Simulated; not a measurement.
# Na: phonon dispersion

Na in the cubic space group Fm3̄m, a = 5.109 Å. The plot shows phonons computed with LDA from force constants that density-functional perturbation theory gave on 4 × 4 × 4 wavevectors (a plane-wave cutoff of 420 eV and 16 × 16 × 16 k-points), at the computed lattice constants. The density of states is smoothed a little.

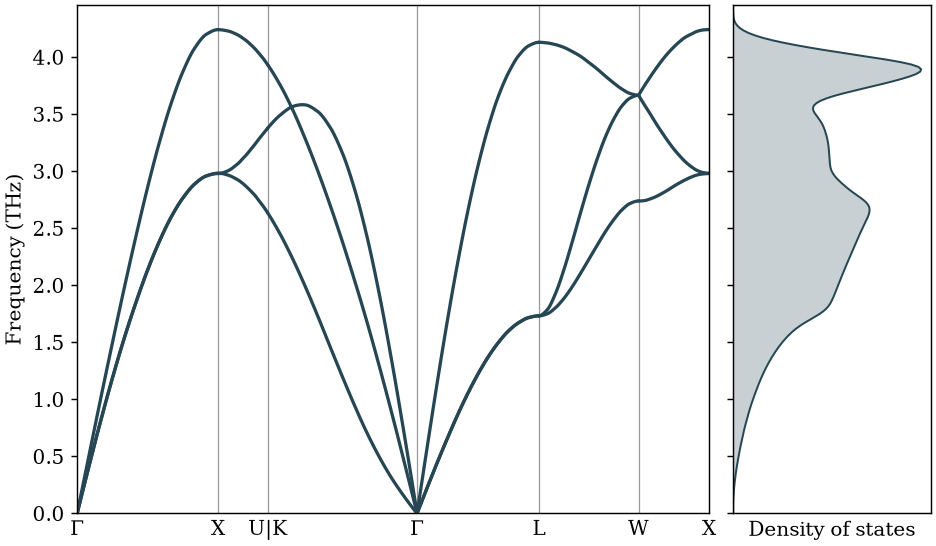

On the lines shown the spectrum ends at 4.24 THz, at X. The density of states peaks near 3.90 THz; half of all modes lie below 2.76 THz. The slopes of the acoustic branches next to Γ give speeds of sound towards X of 2.5 km/s for the two transverse waves and 3.1 km/s for the longitudinal one. Along Γ–X, for example, the two lowest branches coincide: they are the transverse acoustic pair, which reaches 2.98 THz at X. The zero-point energy comes to 17.2 meV per atom.

Na normally takes another structure (Im3̄m).

The underlying crystal structure is not the ambient form of Na, or its cell was measured under non-ambient conditions.

Cost of the run (DFPT phonons, LDA, Na, 1 atom, k-mesh 16×16×16, cutoff 420 eV, q-mesh 4×4×4): 5.4 min of wall time on 2 threads of Intel Xeon Platinum 8488C (Sapphire Rapids), shared host.
